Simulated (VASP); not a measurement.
# Dynamics of RbSrCO3F at finite temperature, part 2 of 3

What do the atoms of RbSrCO3F do when heated? The start is a cell from a database of measured crystal structures.

VASP 6.6.1; LDA; plane waves and PAW (Sr_sv, Rb_pv, F, O, C).

So far. Step 2 (Relax the host): The run ended after 9 ionic steps, 0.069 eV below its first step, once forces and stress met EDIFFG = -0.02. Step 3 (Relax the host again, on a new basis): The start already met the threshold, so nothing moved.

## 4. Molecular dynamics

System of this step: RbSrCO3F. It takes space group P-6m2 (No. 187, hexagonal). The conventional cell has a = 5.198 Å, b = 5.198 Å, c = 4.700 Å, α = 90.00°, β = 90.00°, γ = 120.00°. Nearest to Sr lie 2 F at 2.35 Å and 6 O at 2.61 Å. Nearest to Rb lie 6 O at 2.91 Å and 3 F at 3.00 Å. Nearest to F lie 2 Sr at 2.35 Å and 3 Rb at 3.00 Å. O has 1 C at 1.29 Å and 2 Sr at 2.61 Å and 2 Rb at 2.91 Å nearest. Nearest to C lie 3 O at 1.29 Å. Farther neighbours and most contacts between anions are not listed.

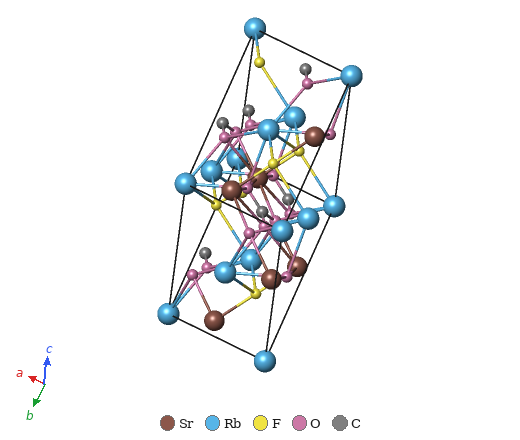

The cell of this step (strontium brown, rubidium blue, fluorine yellow, oxygen pink, carbon grey). Bonds to atoms that aren't drawn are left out. Some periodic images of atoms are drawn too.

Few k-points, a looser threshold and, at fixed cell, a modest cutoff make many steps affordable, at some cost in the accuracy of forces and more in that of pressure. The electronic smearing is set to the highest ionic temperature of the stage, and to no less than 300 K.

INCAR reads:

```
SYSTEM = RbSrCO3F
PREC = Normal
ENCUT = 340
EDIFF = 1E-04
NELM = 120
ISMEAR = -1
SIGMA = 0.0603
LREAL = Auto
ALGO = VeryFast
GGA = CA
LWAVE = .FALSE.
LCHARG = .FALSE.
NCORE = 4
IBRION = 0
NSW = 350
POTIM = 1
TEBEG = 700
TEEND = 700
ISYM = 0
ISIF = 2
NELMIN = 4
MAXMIX = 40
NBLOCK = 1
RANDOM_SEED = 407437 0 0
NWRITE = 1
MDALGO = 2
SMASS = 1
```

POSCAR reads:

```
RbSrCO3F
1.0
   -7.7968845256      4.5015333797      4.6995014286
    7.7968845256     -4.5015333797      4.6995014286
    2.5989615086      4.5015333797     -4.6995014286
Sr Rb F O C
4 4 4 12 4
Direct
    0.5833333334      0.4166666667      0.5000000000
    0.0833333334      0.9166666667      0.5000000000
    0.0833333334      0.4166666667      0.0000000000
    0.5833333334      0.9166666666      0.0000000000
    0.0000000000      0.0000000000      0.0000000000
    0.5000000000      0.5000000000      0.0000000000
    0.5000000000      0.0000000000      0.5000000000
    0.0000000000      0.5000000000      0.5000000000
    0.3333333334      0.1666666667      0.5000000000
    0.8333333334      0.6666666667      0.5000000000
    0.8333333334      0.1666666667      0.0000000000
    0.3333333334      0.6666666667      0.0000000000
    0.3450667302      0.4401334604      0.2852001906
    0.8450667302      0.9401334604      0.2852001906
    0.8450667302      0.4401334604      0.7852001906
    0.3450667302      0.9401334604      0.7852001906
    0.3450667302      0.6549332698      0.5000000000
    0.8450667302      0.1549332698      0.5000000000
    0.8450667302      0.6549332698      0.0000000000
    0.3450667302      0.1549332698      0.0000000000
    0.5598665396      0.6549332698      0.7147998094
    0.0598665396      0.1549332698      0.7147998094
    0.0598665396      0.6549332698      0.2147998094
    0.5598665396      0.1549332698      0.2147998094
    0.4166666667      0.5833333334      0.5000000000
    0.9166666667      0.0833333334      0.5000000000
    0.9166666667      0.5833333334      0.0000000000
    0.4166666667      0.0833333334      0.0000000000
```

KPOINTS reads:

```
Automatic mesh
0
Gamma
1 1 1
0 0 0
```

The projector-augmented-wave data sets are Sr_sv, Rb_pv, F, O and C (LDA family, release 64).

On the command line:

```sh
$ mpirun -np 4 vasp_gam
```

What it wrote:

```text
[banner, memory and clock lines left out]
running    4 mpi-ranks, on    1 nodes
 distrk:  each k-point on    4 cores,    1 groups
 distr:  one band on    4 cores,    1 groups

 POSCAR found type information on POSCAR SrRbF O C
 POSCAR found :  5 types and      28 ions
 LDA part: xc-table for (Slater(with rela. corr.)+CA(PZ))
 , standard interpolation
 POSCAR, INCAR and KPOINTS ok, starting setup
 FFT: planning ... GRIDC
 FFT: planning ... GRID_SOFT
 FFT: planning ... GRID
 WAVECAR not read
 prediction of wavefunctions initialized - no I/O
 entering main loop
       N       E                     dE             d eps       ncg     rms          rms(c)
RMM:   1     0.299319496859E+04    0.29932E+04   -0.67864E+04   110   0.104E+03
RMM:   2     0.789919494811E+03   -0.22033E+04   -0.24905E+04   110   0.337E+02
RMM:   3     0.213998566642E+03   -0.57592E+03   -0.89843E+03   110   0.203E+02
RMM:   4    -0.450206031339E+02   -0.25902E+03   -0.29101E+03   110   0.140E+02
RMM:   5    -0.154710077919E+03   -0.10969E+03   -0.10558E+03   110   0.771E+01
RMM:   6    -0.197711577245E+03   -0.43001E+02   -0.37165E+02   110   0.478E+01
RMM:   7    -0.209201164747E+03   -0.11490E+02   -0.11371E+02   110   0.250E+01
RMM:   8    -0.213416600764E+03   -0.42154E+01   -0.39735E+01   110   0.152E+01
RMM:   9    -0.217192384577E+03   -0.37758E+01   -0.37189E+01   284   0.919E+00
RMM:  10    -0.217675349670E+03   -0.48297E+00   -0.47143E+00   388   0.358E+00
RMM:  11    -0.217775676620E+03   -0.10033E+00   -0.92571E-01   397   0.159E+00
RMM:  12    -0.217803134872E+03   -0.27458E-01   -0.25373E-01   397   0.886E-01    0.440E+01
RMM:  13    -0.201584539098E+03    0.16219E+02   -0.69145E+01   398   0.190E+01    0.344E+01
RMM:  14    -0.200303550629E+03    0.12810E+01   -0.24142E+00   335   0.367E+00    0.181E+01
RMM:  15    -0.199835035374E+03    0.46852E+00   -0.14072E+00   308   0.304E+00    0.160E+00
RMM:  16    -0.199834144952E+03    0.89042E-03   -0.20334E-01   308   0.825E-01    0.808E-01
RMM:  17    -0.199839594865E+03   -0.54499E-02   -0.11036E-01   288   0.657E-01    0.318E-01
RMM:  18    -0.199842478020E+03   -0.28832E-02   -0.38228E-02   345   0.312E-01    0.222E-01
RMM:  19    -0.199844466043E+03   -0.19880E-02   -0.19321E-02   314   0.268E-01    0.185E-01
RMM:  20    -0.199844827866E+03   -0.36182E-03   -0.96650E-03   312   0.158E-01    0.734E-02
RMM:  21    -0.199845198280E+03   -0.37041E-03   -0.38573E-03   301   0.102E-01    0.381E-02
RMM:  22    -0.199845359008E+03   -0.16073E-03   -0.17174E-03   216   0.641E-02    0.279E-02
RMM:  23    -0.199845425002E+03   -0.65994E-04   -0.79430E-04   188   0.496E-02
      1 T=   700. E= -.19740276E+03 F= -.19984543E+03 E0= -.19984543E+03  EK= 0.24427E+01 SP= 0.00E+00 SK= 0.00E+00
 bond charge predicted
       N       E                     dE             d eps       ncg     rms          rms(c)
RMM:   1    -0.199777847871E+03    0.67511E-01   -0.11000E+01   220   0.104E+01    0.576E-01
RMM:   2    -0.199810517839E+03   -0.32670E-01   -0.42761E-01   220   0.241E+00    0.610E-01
RMM:   3    -0.199816558309E+03   -0.60405E-02   -0.68290E-02   253   0.693E-01    0.581E-01
RMM:   4    -0.199816855897E+03   -0.29759E-03   -0.15427E-02   297   0.290E-01    0.498E-01
RMM:   5    -0.199816040668E+03    0.81523E-03   -0.79488E-03   256   0.226E-01    0.166E-01
RMM:   6    -0.199816224425E+03   -0.18376E-03   -0.20239E-03   296   0.108E-01    0.185E-01
RMM:   7    -0.199815887153E+03    0.33727E-03   -0.11224E-03   257   0.799E-02    0.707E-02
RMM:   8    -0.199815889001E+03   -0.18479E-05   -0.53228E-04   194   0.466E-02
      2 T=   691. E= -.19740254E+03 F= -.19981589E+03 E0= -.19981589E+03  EK= 0.24134E+01 SP= -.33E-06 SK= 0.96E-10
[...]
WARNING in EDDRMM: call to ZHEGV failed, returncode =   6  3     73
[... from here on, the cycles between the ionic steps are left out ...]
      6 T=   572. E= -.19739789E+03 F= -.19939297E+03 E0= -.19939297E+03  EK= 0.19960E+01 SP= -.11E-02 SK= 0.15E-03
     11 T=   521. E= -.19740016E+03 F= -.19921008E+03 E0= -.19921008E+03  EK= 0.18187E+01 SP= -.11E-01 SK= 0.26E-02
     16 T=   455. E= -.19739871E+03 F= -.19896126E+03 E0= -.19896126E+03  EK= 0.15887E+01 SP= -.36E-01 SK= 0.10E-01
     21 T=   451. E= -.19739987E+03 F= -.19891911E+03 E0= -.19891911E+03  EK= 0.15730E+01 SP= -.80E-01 SK= 0.26E-01
     26 T=   416. E= -.19740133E+03 F= -.19875924E+03 E0= -.19875924E+03  EK= 0.14527E+01 SP= -.14E+00 SK= 0.49E-01
     31 T=   326. E= -.19739860E+03 F= -.19839762E+03 E0= -.19839762E+03  EK= 0.11377E+01 SP= -.23E+00 SK= 0.92E-01
     36 T=   360. E= -.19740216E+03 F= -.19846149E+03 E0= -.19846149E+03  EK= 0.12560E+01 SP= -.35E+00 SK= 0.15E+00
     41 T=   357. E= -.19740005E+03 F= -.19837760E+03 E0= -.19837760E+03  EK= 0.12456E+01 SP= -.49E+00 SK= 0.22E+00
     46 T=   433. E= -.19740431E+03 F= -.19854829E+03 E0= -.19854829E+03  EK= 0.15100E+01 SP= -.66E+00 SK= 0.29E+00
     51 T=   344. E= -.19740076E+03 F= -.19812494E+03 E0= -.19812494E+03  EK= 0.11989E+01 SP= -.85E+00 SK= 0.38E+00
     56 T=   383. E= -.19740393E+03 F= -.19815561E+03 E0= -.19815561E+03  EK= 0.13352E+01 SP= -.11E+01 SK= 0.49E+00
[...]
WARNING in EDDRMM: call to ZHEGV failed, returncode =   6  3     71
     61 T=   390. E= -.19740269E+03 F= -.19803943E+03 E0= -.19803943E+03  EK= 0.13606E+01 SP= -.13E+01 SK= 0.59E+00
     66 T=   441. E= -.19740417E+03 F= -.19806346E+03 E0= -.19806346E+03  EK= 0.15377E+01 SP= -.16E+01 SK= 0.71E+00
     71 T=   508. E= -.19740503E+03 F= -.19809812E+03 E0= -.19809812E+03  EK= 0.17723E+01 SP= -.19E+01 SK= 0.79E+00
     76 T=   569. E= -.19740431E+03 F= -.19807825E+03 E0= -.19807825E+03  EK= 0.19842E+01 SP= -.22E+01 SK= 0.87E+00
     81 T=   612. E= -.19740785E+03 F= -.19796014E+03 E0= -.19796014E+03  EK= 0.21376E+01 SP= -.25E+01 SK= 0.91E+00
     86 T=   547. E= -.19740392E+03 F= -.19746337E+03 E0= -.19746337E+03  EK= 0.19080E+01 SP= -.28E+01 SK= 0.97E+00
     91 T=   688. E= -.19740855E+03 F= -.19767011E+03 E0= -.19767011E+03  EK= 0.24004E+01 SP= -.32E+01 SK= 0.10E+01
     96 T=   790. E= -.19740968E+03 F= -.19767085E+03 E0= -.19767085E+03  EK= 0.27583E+01 SP= -.35E+01 SK= 0.99E+00
    101 T=   868. E= -.19741335E+03 F= -.19755467E+03 E0= -.19755467E+03  EK= 0.30289E+01 SP= -.38E+01 SK= 0.93E+00
    106 T=   809. E= -.19741210E+03 F= -.19696662E+03 E0= -.19696662E+03  EK= 0.28250E+01 SP= -.41E+01 SK= 0.86E+00
    111 T=   779. E= -.19741162E+03 F= -.19651675E+03 E0= -.19651675E+03  EK= 0.27187E+01 SP= -.44E+01 SK= 0.82E+00
    116 T=   933. E= -.19741482E+03 F= -.19669876E+03 E0= -.19669876E+03  EK= 0.32560E+01 SP= -.47E+01 SK= 0.76E+00
    121 T=  1039. E= -.19741813E+03 F= -.19666762E+03 E0= -.19666762E+03  EK= 0.36259E+01 SP= -.50E+01 SK= 0.64E+00
    126 T=   925. E= -.19741826E+03 F= -.19590969E+03 E0= -.19590969E+03  EK= 0.32292E+01 SP= -.53E+01 SK= 0.53E+00
    131 T=   807. E= -.19741689E+03 F= -.19520572E+03 E0= -.19520572E+03  EK= 0.28150E+01 SP= -.55E+01 SK= 0.48E+00
    136 T=   874. E= -.19741683E+03 F= -.19517346E+03 E0= -.19517346E+03  EK= 0.30486E+01 SP= -.57E+01 SK= 0.44E+00
    141 T=  1118. E= -.19742543E+03 F= -.19573365E+03 E0= -.19573365E+03  EK= 0.39006E+01 SP= -.59E+01 SK= 0.35E+00
[...]
WARNING in EDDRMM: call to ZHEGV failed, returncode =   6  3     57
    146 T=  1046. E= -.19742173E+03 F= -.19519315E+03 E0= -.19519315E+03  EK= 0.36495E+01 SP= -.61E+01 SK= 0.24E+00
    151 T=   913. E= -.19742213E+03 F= -.19451961E+03 E0= -.19451961E+03  EK= 0.31859E+01 SP= -.63E+01 SK= 0.18E+00
    156 T=   892. E= -.19742323E+03 F= -.19427628E+03 E0= -.19427628E+03  EK= 0.31134E+01 SP= -.64E+01 SK= 0.14E+00
    161 T=   928. E= -.19742330E+03 F= -.19424932E+03 E0= -.19424932E+03  EK= 0.32386E+01 SP= -.65E+01 SK= 0.11E+00
[...]
WARNING in EDDRMM: call to ZHEGV failed, returncode =   8  4     79
    166 T=  1104. E= -.19743087E+03 F= -.19473146E+03 E0= -.19473146E+03  EK= 0.38546E+01 SP= -.66E+01 SK= 0.63E-01
    171 T=   954. E= -.19742377E+03 F= -.19409413E+03 E0= -.19409413E+03  EK= 0.33288E+01 SP= -.67E+01 SK= 0.27E-01
    176 T=   937. E= -.19742704E+03 F= -.19397998E+03 E0= -.19397998E+03  EK= 0.32715E+01 SP= -.67E+01 SK= 0.13E-01
    181 T=  1036. E= -.19742955E+03 F= -.19429075E+03 E0= -.19429075E+03  EK= 0.36171E+01 SP= -.68E+01 SK= 0.17E-02
[...]
WARNING in EDDRMM: call to ZHEGV failed, returncode =   8  4     39
    186 T=  1107. E= -.19742549E+03 F= -.19453496E+03 E0= -.19453496E+03  EK= 0.38650E+01 SP= -.68E+01 SK= 0.19E-02
    191 T=  1349. E= -.19743774E+03 F= -.19545364E+03 E0= -.19545364E+03  EK= 0.47068E+01 SP= -.67E+01 SK= 0.31E-01
    196 T=  1117. E= -.19742616E+03 F= -.19477912E+03 E0= -.19477912E+03  EK= 0.38975E+01 SP= -.66E+01 SK= 0.95E-01
    201 T=  1092. E= -.19743407E+03 F= -.19488941E+03 E0= -.19488941E+03  EK= 0.38125E+01 SP= -.65E+01 SK= 0.16E+00
[...]
WARNING in EDDRMM: call to ZHEGV failed, returncode =   6  3     42
    206 T=   946. E= -.19742925E+03 F= -.19459142E+03 E0= -.19459142E+03  EK= 0.33007E+01 SP= -.64E+01 SK= 0.23E+00
    211 T=  1006. E= -.19743181E+03 F= -.19503678E+03 E0= -.19503678E+03  EK= 0.35126E+01 SP= -.62E+01 SK= 0.29E+00
    216 T=  1097. E= -.19743456E+03 F= -.19565865E+03 E0= -.19565865E+03  EK= 0.38274E+01 SP= -.60E+01 SK= 0.40E+00
    221 T=   971. E= -.19743044E+03 F= -.19554659E+03 E0= -.19554659E+03  EK= 0.33883E+01 SP= -.58E+01 SK= 0.51E+00
    226 T=   928. E= -.19743251E+03 F= -.19573605E+03 E0= -.19573605E+03  EK= 0.32371E+01 SP= -.55E+01 SK= 0.60E+00
    231 T=   947. E= -.19743225E+03 F= -.19615507E+03 E0= -.19615507E+03  EK= 0.33043E+01 SP= -.53E+01 SK= 0.68E+00
    236 T=  1060. E= -.19743572E+03 F= -.19697101E+03 E0= -.19697101E+03  EK= 0.37002E+01 SP= -.50E+01 SK= 0.81E+00
    241 T=   979. E= -.19743364E+03 F= -.19715183E+03 E0= -.19715183E+03  EK= 0.34151E+01 SP= -.47E+01 SK= 0.96E+00
    246 T=   827. E= -.19743364E+03 F= -.19705599E+03 E0= -.19705599E+03  EK= 0.28857E+01 SP= -.43E+01 SK= 0.11E+01
    251 T=   719. E= -.19743487E+03 F= -.19706581E+03 E0= -.19706581E+03  EK= 0.25096E+01 SP= -.40E+01 SK= 0.11E+01
    256 T=   663. E= -.19743492E+03 F= -.19721080E+03 E0= -.19721080E+03  EK= 0.23151E+01 SP= -.36E+01 SK= 0.11E+01
    261 T=   683. E= -.19743824E+03 F= -.19762349E+03 E0= -.19762349E+03  EK= 0.23851E+01 SP= -.33E+01 SK= 0.11E+01
    266 T=   570. E= -.19743743E+03 F= -.19754214E+03 E0= -.19754214E+03  EK= 0.19891E+01 SP= -.29E+01 SK= 0.10E+01
    271 T=   442. E= -.19743655E+03 F= -.19733321E+03 E0= -.19733321E+03  EK= 0.15428E+01 SP= -.26E+01 SK= 0.95E+00
    276 T=   397. E= -.19743734E+03 F= -.19736597E+03 E0= -.19736597E+03  EK= 0.13854E+01 SP= -.23E+01 SK= 0.83E+00
    281 T=   445. E= -.19743974E+03 F= -.19770513E+03 E0= -.19770513E+03  EK= 0.15519E+01 SP= -.20E+01 SK= 0.70E+00
    286 T=   451. E= -.19743907E+03 F= -.19790441E+03 E0= -.19790441E+03  EK= 0.15723E+01 SP= -.17E+01 SK= 0.61E+00
    291 T=   407. E= -.19743893E+03 F= -.19790728E+03 E0= -.19790728E+03  EK= 0.14219E+01 SP= -.15E+01 SK= 0.52E+00
    296 T=   395. E= -.19743945E+03 F= -.19799538E+03 E0= -.19799538E+03  EK= 0.13787E+01 SP= -.12E+01 SK= 0.42E+00
    301 T=   402. E= -.19743869E+03 F= -.19813516E+03 E0= -.19813516E+03  EK= 0.14047E+01 SP= -.10E+01 SK= 0.33E+00
    306 T=   470. E= -.19744131E+03 F= -.19848892E+03 E0= -.19848892E+03  EK= 0.16421E+01 SP= -.86E+00 SK= 0.26E+00
    311 T=   459. E= -.19744094E+03 F= -.19855695E+03 E0= -.19855695E+03  EK= 0.16016E+01 SP= -.69E+00 SK= 0.21E+00
    316 T=   427. E= -.19744124E+03 F= -.19853480E+03 E0= -.19853480E+03  EK= 0.14886E+01 SP= -.55E+00 SK= 0.16E+00
    321 T=   388. E= -.19744094E+03 F= -.19847016E+03 E0= -.19847016E+03  EK= 0.13535E+01 SP= -.43E+00 SK= 0.11E+00
    326 T=   406. E= -.19744223E+03 F= -.19858805E+03 E0= -.19858805E+03  EK= 0.14163E+01 SP= -.33E+00 SK= 0.64E-01
    331 T=   427. E= -.19744242E+03 F= -.19870730E+03 E0= -.19870730E+03  EK= 0.14913E+01 SP= -.26E+00 SK= 0.35E-01
    336 T=   418. E= -.19744229E+03 F= -.19870497E+03 E0= -.19870497E+03  EK= 0.14581E+01 SP= -.21E+00 SK= 0.14E-01
    341 T=   424. E= -.19744352E+03 F= -.19874549E+03 E0= -.19874549E+03  EK= 0.14800E+01 SP= -.18E+00 SK= 0.29E-02
[...]
WARNING in EDDRMM: call to ZHEGV failed, returncode =   8  4     38
    346 T=   429. E= -.19744281E+03 F= -.19876601E+03 E0= -.19876601E+03  EK= 0.14970E+01 SP= -.17E+00 SK= 0.15E-03
    349 T=   462. E= -.19744367E+03 F= -.19887885E+03 E0= -.19887885E+03  EK= 0.16130E+01 SP= -.18E+00 SK= 0.24E-02
Information: wavefunction orthogonal band   97  0.8980
Information: wavefunction orthogonal band  100  0.8946
Information: wavefunction orthogonal band  103  0.8657
 bond charge predicted
 prediction of wavefunctions
       N       E                     dE             d eps       ncg     rms          rms(c)
RMM:   1    -0.198925667199E+03   -0.46857E-01   -0.56105E-02   233   0.461E-01    0.444E-02
RMM:   2    -0.198926513001E+03   -0.84580E-03   -0.86318E-03   311   0.206E-01    0.331E-02
RMM:   3    -0.198926659204E+03   -0.14620E-03   -0.15888E-03   290   0.810E-02    0.282E-02
RMM:   4    -0.198926685158E+03   -0.25954E-04   -0.35680E-04   170   0.391E-02
    350 T=   477. E= -.19744382E+03 F= -.19892669E+03 E0= -.19892669E+03  EK= 0.16631E+01 SP= -.18E+00 SK= 0.36E-02
Information: wavefunction orthogonal band   94  0.8777
Information: wavefunction orthogonal band  109  0.8639
 bond charge predicted
 prediction of wavefunctions
 wavefunctions rotated
```

Elapsed: 14 min, on 4 MPI ranks of AMD EPYC 7R43, shared host; peak memory 0.57 GiB.

From OUTCAR (step 4):

```text
 Found      1 irreducible k-points:

   k-points           NKPTS =      1   k-points in BZ     NKDIM =      1   number of bands    NBANDS=    110

   dimension x,y,z NGX =    48 NGY =   48 NGZ =   32
   dimension x,y,z NGXF=    96 NGYF=   96 NGZF=   64

   ENCUT  =  340.0 eV  24.99 Ry    5.00 a.u.  15.27 15.27 10.54*2*pi/ulx,y,z

   NELECT =     184.0000    total number of electrons

 E-fermi :   0.7745

 k-point     1 :       0.0000    0.0000    0.0000
  band No.  band energies     occupation
    ...
     88      -1.9934      2.00000
     89      -1.4529      2.00000
     90      -1.2702      2.00000
     91      -1.2243      2.00000
     92      -0.7709      2.00000
     93       4.1040      0.00000
     94       5.1691      0.00000
     95       5.2440      0.00000
     96       5.8893      0.00000
     97       5.9522      0.00000
    ...

  Total      -39.0269537    -40.2661991    -45.8595477      4.2966436      0.5210339      0.4677843
  in kB     -142.1586007   -146.6726448   -167.0468361     15.6508461      1.8979049      1.7039394
  external PRESSURE =    -151.9593605 kB  Pullay stress =       0.0000000 kB

  energy-cutoff  :      340.00
  volume of cell :      439.85
      direct lattice vectors                 reciprocal lattice vectors
    -7.796884526  4.501533380  4.699501429     0.000000000  0.111073263  0.106394265
     7.796884526 -4.501533380  4.699501429     0.096192267  0.055536631  0.106394265
     2.598961509  4.501533380 -4.699501429     0.096192267  0.166609894  0.000000000

 POSITION                                       TOTAL-FORCE (eV/Angst)
 -----------------------------------------------------------------------------------
      0.07067      3.05144      2.32753        -0.519732     -0.645006      0.367510
      7.83133     -1.59619      2.32740        -0.039222      0.423583      0.592371
      2.64098     -1.44142      2.35502        -0.481705      0.024785      0.687655
      2.68273     -1.46014      6.95794        -0.433990     -0.373743      0.281468
      2.50898      4.36985      4.75775         0.364061      0.073005     -0.037870
     -0.09325      0.06622      4.77037         0.176107     -0.480664     -0.374718
     -2.59038      4.65250      0.00353        -0.036912     -0.245841     -0.095785
     -2.60383      4.37034      4.67162        -0.009335     -0.146446      0.061494
     -0.02190      3.00570      0.03089        -0.018724      0.068987     -0.383356
     -0.04068      2.62999      4.73985        -0.078713      0.573966     -0.353379
     -2.68170      7.34844      0.10490         0.176526      0.139937     -1.055968
      2.46387     -0.92571      4.69416         0.172153     -0.196039      0.091775
      1.48805      0.86343      2.39783        -0.291539      0.030793     -0.027254
      1.54423      0.80875      7.34856        -1.154383     -0.209582     -0.045921
     -1.17653      5.37564      2.47162        -1.295984     -1.898978     -0.335984
      6.76601      0.91445      1.90389        -0.633131     -0.171562      0.097881
      3.68600      0.89646      2.15878         0.642287      0.802382      0.092089
     -4.04526      5.29854      2.47658         0.732992     -0.690096      0.068806
      1.06409      5.34205      2.44920         0.304397     -0.348543     -0.270274
      1.13421      5.30387     -2.43142         0.301033      1.063750      0.111160
      2.48866      2.85650      2.34928         1.387374     -1.377500      0.000031
      2.69220      2.70972     -2.41763        -0.958764      0.011545      0.156771
      5.10422     -1.74850      2.56699         0.998740      0.103038     -0.451720
     -2.55605      2.80605      2.19980         0.825057      1.199848      0.243430
      2.58131      1.53664      2.31296        -1.006099      0.644212     -0.213996
     -5.15938      5.92837      2.47319         0.994176      1.341901     -0.166962
     -0.06431      5.94992      2.46655         0.696609      2.643482      0.922840
     -2.51510      1.54559      2.11556        -0.807791     -2.374771      0.029812
 -----------------------------------------------------------------------------------
    total drift:                                0.005488     -0.013558     -0.008094

  FREE ENERGIE OF THE ION-ELECTRON SYSTEM (eV)
  ---------------------------------------------------
  free  energy   TOTEN  =      -198.9266851582 eV

  energy  without entropy=     -198.9266851582  energy(sigma->0) =     -198.92668516

[... 3 further parts left out ...]
```

[end of part 2 of 3]

[Lines on the potential files, build, host, timing and source positions are cut from VASP's logs without a mark.]

[Logs are printed without paths, hosts, clocks, repeated set-up lines and the standing remarks that a program may print on its own settings, such as how far it seeks lower states.]

[Hosts, paths, dates, database ids (printed as entryN), source tags and the programs' standing remarks are cut or masked in the printed files.]

[Runs that stopped without an error message from VASP are left out.]
